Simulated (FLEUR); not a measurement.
# Magnetic order in a calculation of NaTiO₂

NaTiO₂ (space group R3̄m, No. 166). Collinear spins, LDA+U in FLEUR. Red arrows stand for moments up, blue ones for moments down; the arrows' direction in space is only a way to draw them. Other atoms are drawn small. Thin lines mark a cell that repeats in the calculation.

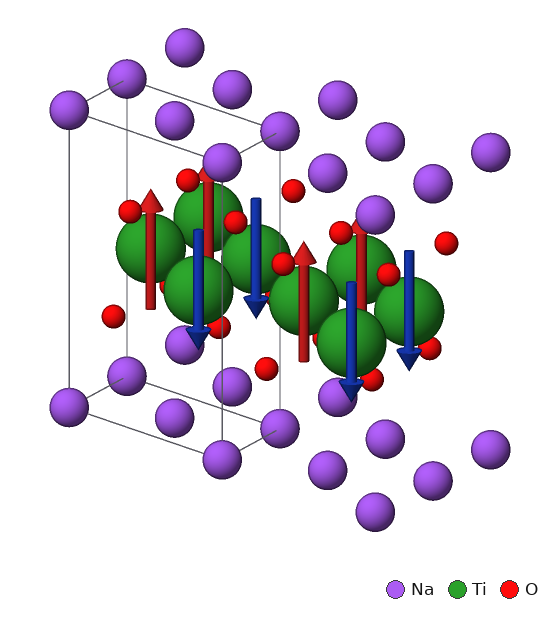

The Ti atoms carry 0.41 μB each, as FLEUR attributes them to the atoms. Counted once each, as many moments point up as down, so the order is antiferromagnetic; the picture shows some atoms more than once. Seen from any one Ti atom, of the 6 Ti at 3.01 Å, 2 are parallel and 4 antiparallel; of the 6 Ti at 5.22 Å, 2 are parallel and 4 antiparallel; of the 6 Ti at 5.67 Å, 4 are parallel and 2 antiparallel. Whether this order is the lowest in energy takes runs of other orders to tell.

Measured cost: 6.5 min on 4 MPI ranks of Intel Xeon 6975P-C (Granite Rapids), shared host (FLEUR, SCF, LDA+U, LAPW, spin-polarised, NaTiO2, 8 atoms, k-mesh 8×8×4).
